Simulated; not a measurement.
**Where Si_C puts its levels in the gap of C (Fd-3m)**

Wanted: the transition levels of a substitutional impurity in C (Fd-3m), from a cell of 128 host atoms with 1 C taken out and 1 Si put in.

Method: place-levels on PBEsol runs: charge-transition levels and formation energies with image-charge correction and potential alignment at the atomic sites; PAW set soft_1.

The experiments to compare with:

For C, diamond (bulk crystal), “Enhanced Electron Emission Performance and Air‐Surface Stability in ScO‐Terminated Diamond for Thermionic Energy Converters” (2024, pmc:11600692) quotes earlier work: band gap (experimental band gap used as input) 5.47 eV [Literature experimental gap used as input, no source or temperature given; indirect gap …].

Most raw output is cut from this account.

**1. Set-up**

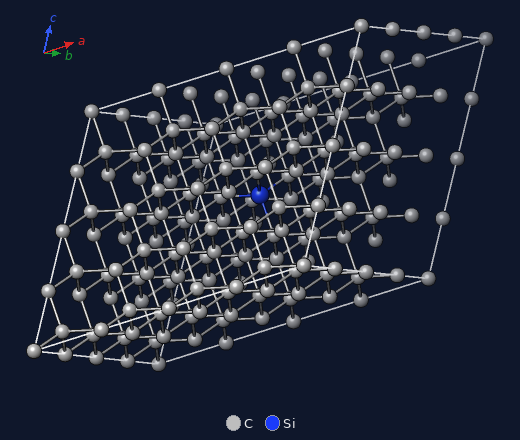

The cell as given, slightly off an axis (carbon light grey, silicon blue). Bonds to atoms that aren't drawn are left out. Some periodic images of atoms are drawn too.

The cell holds 128 atoms: 127 C and 1 Si. Cell: a = 10.052 Å, b = 10.052 Å, c = 10.052 Å, α = 60.0°, β = 60.0°, γ = 60.0°. It derives from C (space group Fd-3m). Nearest the centre at fractional (0.500, 0.500, 0.500): Si85 at 0.00 Å, C86 at 1.54 Å, C54 at 1.54 Å, C78 at 1.54 Å, C84 at 1.54 Å, C53 at 2.51 Å, C55 at 2.51 Å, C83 at 2.51 Å.

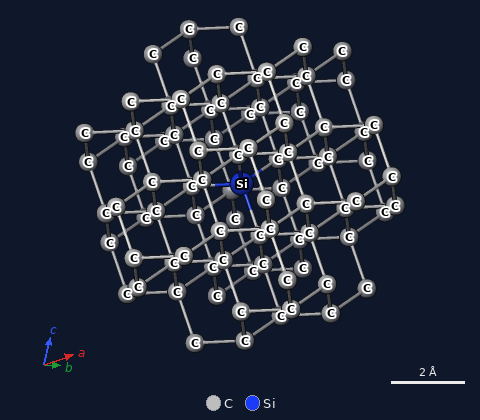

The atoms within 5 Å of the centre.

Known beforehand: the electronic dielectric constant, 5.87, and the static one, 5.87, from a response run on this crystal (DFPT, PBEsol) at that run's own cell.

The cell's shortest repeat is 10.1 Å.

**2. What was run first**

A transition level is the Fermi level at which two charge states cost the same, so each charge needs its own total energy, at its own relaxed structure.

Each atom starts 0.05 Å or so off its site in a random direction: a symmetric start keeps its symmetry, and would miss off-centre moves and Jahn–Teller distortions. Forces are taken at one point at (¼, ¼, ¼). The cell holds 1 electron more than the neutral one, with a uniform background that keeps it neutral on the whole. The electron count is odd, so at least one spin is unpaired; this run locks the moment at 1 μB.

The sampling was tested on the host first: at the k-points planned (1x1x1 shifted 0.25 0.25 0.25) its energy lies 0.034 eV an atom from the dense-mesh value, so the final energies take a denser sampling.

One state's input; the others differ in charge, spin, start and seed, and in occupations where the table says so.

qm1_M1.relax/input.yaml reads:

```yaml
crystal:
  lattice:
    - [0.0, 1.77688093, 1.77688093]
    - [1.77688093, 0.0, 1.77688093]
    - [1.77688093, 1.77688093, 0.0]
  atoms:
    - { symbol: C, position: [0.0, 0.0, 0.0] }
    - { symbol: C, position: [0.25, 0.25, 0.25] }
  supercell: [4, 4, 4]
  defects: [{ substitution: { at: 84, symbol: Si } }]
total_charge: -1
basis:
  ecutwfc: 420
  xc_grid: 2
hamiltonian:
  xc: pbesol
  pseudopotentials: { kind: paw, paw: { folder: soft_1 }, xc_functional: pbe }
kpoints:
  mp_grid: { grid: [1, 1, 1], shift: [0.25, 0.25, 0.25] }
magnetization:
  spin_polarized: true
  initial_magnetization: 1
  spin_locking: { lock_magnetization: hard }
scf:
  occupations: { method: fixed }
  max_iter: 60
output:
  forces: true
  charged_corrections: { epsilon: 5.87, static_epsilon: 5.87 }
relax:
  f_tol: 0.02
  max_steps: 80
  random_displacement: { amplitude: 0.05, seed: 6242 }
checkpoint:
  write: "../qm1_M1.relax.run"
  compress: false
  write_wavefunctions: true
  write_every: 100000
```

Run with:

```
$ dft run input.yaml --threads 4 --pin off --max-ram 7536MiB --backend cpu --events-out ev --progress --plain --runs-dir out
```

The relaxed structure is kept and the sampling changed to a 2×2×2 shifted mesh.

The run of this state that the levels use, under PBEsol:

qm1_M1.point/input.yaml reads:

```yaml
crystal:
  checkpoint: "../qm1_M1.relax.run"
  host: checkpoint
total_charge: -1
basis:
  ecutwfc: 420
  xc_grid: 2
hamiltonian:
  xc: pbesol
  pseudopotentials: { kind: paw, paw: { folder: soft_1 }, xc_functional: pbe }
kpoints:
  mp_grid: { grid: [2, 2, 2], shift: [0.5, 0.5, 0.5] }
magnetization:
  spin_polarized: true
  initial_magnetization: 1
  spin_locking: { lock_magnetization: hard }
scf:
  occupations: { method: fermi_dirac, width: 0.01 }
  max_iter: 60
output:
  forces: true
  eigenvalues: true
  charged_corrections:
    epsilon: 5.87
    static_epsilon: 5.87
    defect_position: [0.5, 0.5, 0.5]
  eigenstates: { localisation: true }
  populations: true
  efg: {}
  band_densities: [{ bands: [v1, v1] }, { bands: [c1, c1] }]
  write_density: true
  write_potential: true
  volumetric_format: npy
checkpoint:
  read: "../qm1_M1.relax.run"
  write: "../qm1_M1.point.run"
  compress: false
  write_wavefunctions: false
  write_every: 100000
```

Relaxations under PBEsol at one point at (¼, ¼, ¼); times on 4 threads of Arm Neoverse V1, shared host:

```tsv
charge	moment (μB)	occupations	outcome	steps	largest displacement against the far atoms (Å)	time
−1	1	fixed	converged	11	0.19	5.4 min
0	0	fixed	converged	6	0.18	89 s
+1	1	fixed	converged	13	0.19	6 min
```

Single points under PBEsol at a 2×2×2 shifted mesh; times on 4 threads of Arm Neoverse V1, shared host:

```tsv
charge	moment (μB)	occupations	outcome	time
−1	1	fermi-dirac	converged	5.3 min
0	0	fermi-dirac	converged	87 s
+1	1	fermi-dirac	converged	4.9 min
```

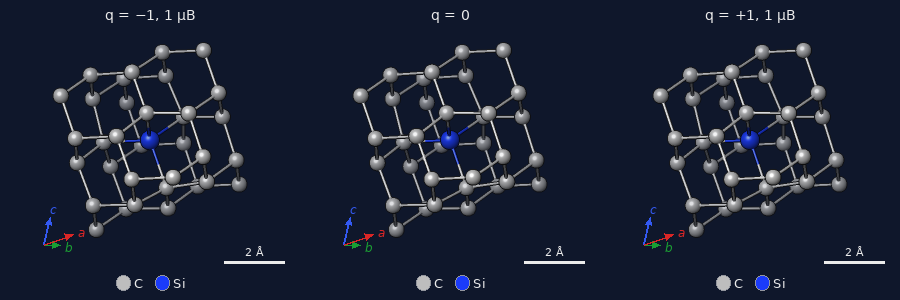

The structures near the centre after relaxation with PBEsol, by charge.

Distances (Å) from Si85 to the nearest atoms after relaxation with PBEsol:

```tsv
charge	moment (μB)	1.	2.	3.	4.	5.	6.
−1	1	C 1.72	C 1.72	C 1.73	C 1.73	C 2.55	C 2.55
0	0	C 1.72	C 1.72	C 1.72	C 1.72	C 2.56	C 2.56
+1	1	C 1.72	C 1.72	C 1.72	C 1.73	C 2.55	C 2.55
```

**3. place-levels, PBEsol**

A charged cell interacts with its images and the background, and its potential has another zero than the host's. place-levels removes the first by a point-charge model, screened by the static dielectric constant since the ions have relaxed around the charge, and the second by comparing potentials at atoms far from the defect.

The host is a run of the defect-free crystal in the same cutoffs, grids and k-points, so that basis and sampling errors cancel in part in the differences. The host is run in a cell of 2 atoms on a matching mesh. Its band edges are searched through the zone by a band path, so the gap is smaller than, or equal to, that on the mesh. Chemical potentials are energies per atom of C (diamond) and Si (diamond), run with the same functional and cutoff. Carbon is taken as diamond, which semilocal functionals can put about 0.1 eV an atom over graphite.

levels.point.yaml reads:

```yaml
host:
  run: host.point.run
states: [qm1_M1.point.run, q0.point.run, qp1_M1.point.run]
geometry_from:
  qm1_M1.point.run: qm1_M1.relax.run
  q0.point.run: q0.relax.run
  qp1_M1.point.run: qp1_M1.relax.run
  host.point.run: host.relax.run
chemical_potentials:
  C:
    energy: -246.668769
    dataset: "<sha256 of the dataset>"
  Si:
    energy: -621.49341
    dataset: <sha256 of the dataset>
epsilon: 5.87
static_epsilon: 5.87
vertical:
  - { from: qm1_M1.point.run, to: qm1_M1.point_neutral.run }
  - { from: qp1_M1.point.run, to: qp1_M1.point_neutral.run }
```

Run with:

```
$ dft place-levels levels.point.yaml -- --threads 4 --pin off --max-ram 7536MiB
```

Wall time 0.57 s (4 threads of Arm Neoverse V1, shared host).

Levels between the charges placed, in eV above the valence top:

```tsv
	gap (eV)	(+1/0)	(0/−1)
PBEsol	4.02	0.00	4.03
```

Corrections by state:

```tsv
charge	moment (μB)	image terms and alignment (eV)	band filling (eV)	ε used	over the lowest of its charge, as the program ranks them, band filling apart (eV)
+1	1.0	0.373	-0.538	5.87	0.000
0	0.0	0.000	-	-	0.000
−1	1.0	0.144	-0.513	5.87	0.000
```

The charged structures listed were also run neutral, and place-levels reads from each pair, by the potential or the spins, how wide the charge is by which they differ; that can be the carrier of either run.

```tsv
charge	rms radius (Å)	spread where it is widest against the cell (Å)	wide from (Å)	reading
+1	4.9	3.18	1.42	wide
−1	5.6	3.25	1.42	wide
```

The neutral runs of these pairs need not share the spin of the lowest neutral state, and very wide values only mean spread over the cell.

From the program's caveats on the states, each cut to its opening words:

- charge +1 (1 μB), −1 (1 μB): it parts from the run at its places by a charge that spreads by about 3.2 Å along one vector (1.4 Å or more is wide), by its potential at epsilon 5.87, taken [...]
- charge +1 (1 μB): a band-filling correction moves a carrier to the host's band edge, which changes its energy by -0.538 eV
- charge +1 (1 μB): its alignment with the host at atomic sites is doubtful: the mean over the far sites moves by +0.0570 eV from their farther parts to their nearer, more than [...]
- charge +1 (1 μB): its moments are held at its close (magnetization.spin_locking), by a field of 0.173 eV a Bohr magneton, and its energy and levels are of the state that this [...]
- charge −1 (1 μB): a band-filling correction moves a carrier to the host's band edge, which changes its energy by -0.513 eV
- charge −1 (1 μB): its moments are held at its close (magnetization.spin_locking), by a field of 0.023 eV a Bohr magneton, and its energy and levels are of the state that this [...]

Formation energies (eV), elemental references (Δμ(C) = 0.00 eV, Δμ(Si) = 0.00 eV):

```tsv
charge	Fermi level at the valence top	at the conduction bottom
+1	4.42	8.44
0	4.42	4.42
−1	8.45	4.43
```

**4. The same at the relaxations' own k-points**

The relaxations' own energies give the levels at their sampling, for comparison.

levels.relax_mesh.yaml reads:

```yaml
host:
  run: host.relax.run
states: [qm1_M1.relax.run, q0.relax.run, qp1_M1.relax.run]
chemical_potentials:
  C:
    energy: -246.668769
    dataset: "<sha256 of the dataset>"
  Si:
    energy: -621.49341
    dataset: <sha256 of the dataset>
```

Run with:

```
$ dft place-levels levels.relax_mesh.yaml -- --threads 4 --pin off --max-ram 7536MiB
```

Run time: 0.19 s. Hardware: 4 threads.

Levels between neighbouring charges, in eV above the valence top:

```tsv
	gap (eV)	(+1/0)	(0/−1)
one point at (¼, ¼, ¼)	4.01	-0.05	4.05
a 2×2×2 shifted mesh	4.02	0.00	4.03
```

Going from one point at (¼, ¼, ¼) to a 2×2×2 shifted mesh moves formation energies against the elements by up to 0.07 eV; band-filling terms, which differ between samplings, are in these energies.

**5. Outcome**

| Property | Result |
| --- | --- |
| gap of the host | 4.02 eV (PBEsol) |
| level (plus 1/0) | 0.00 eV above the valence top (-0.54 eV above the valence top without the band-filling term) |
| level (0/minus 1) | 4.03 eV above the valence top, past the conduction bottom (4.55 eV above the valence top without the band-filling term) |
| lowest of the charges placed, just above the valence top (0.02 eV) | 0 |
| lowest of the charges placed, just below the conduction bottom (0.02 eV) | 0 |
| lowest formation energy at mid-gap of the charges run, elemental references | 4.42 eV |

Of the charges placed (−1, 0 and +1), 0 is the lowest from 0.02 eV above the valence top to 0.02 eV below the conduction bottom, a gap of 4.02 eV. States placed: +1 at 1 μB; 0 at 0 μB; −1 at 1 μB. Other spin states or structures, where not listed, weren't placed. The program finds carriers beyond a band edge of the host and adds a band-filling term at charge −1 (-0.51 eV) and +1 (-0.54 eV); steps to such a charge show no bound level, and a defect level inside a band would be read the same way. Si is taken at its element; compounds, which aren't counted here, bound the chemical potentials and would shift these formation energies. Going from one point at (¼, ¼, ¼) to a 2×2×2 shifted mesh moves formation energies against the elements by up to 0.07 eV; band-filling terms, which differ between samplings, are in these energies. The program doubts the alignment of potentials for at least one state, a sign that the cell is small. What this leaves open: PBEsol makes the gap too small and tends to spread out bound carriers; force components of up to 0.34 eV/Å remain in a run at the final settings.

Comparison with the measured values:

| quantity | measured | PBEsol |
| --- | --- | --- |
| band gap (least gap of the host) (eV) | 5.47 | 4.02 (-1.45 eV) |

Measured values from pmc:11600692 (2024).

How well it matches: The band gap is off by -1.45 eV: a clear miss. Local and semilocal functionals usually give gaps below the measured ones. Zero-point and thermal motion shift the measured gap.

[Logs are printed without paths, hosts, clocks, repeated set-up lines and the standing remarks that a program may print on its own settings, such as how far it seeks lower states.]

[Hosts, paths, dates, database ids (printed as entryN), source tags and the programs' standing remarks are cut or masked in the printed files.]

[Where a table of states has a column of steps, it counts the stored structures, which are thinned; the runs took as many ionic steps or more.]

[A defect's name tells the site on which it was built; relaxed atoms can leave that site.]

[For some hosts the program warned that the k-mesh of the response run may be too coarse for force constants and the static dielectric constant; such warnings are not shown here.]
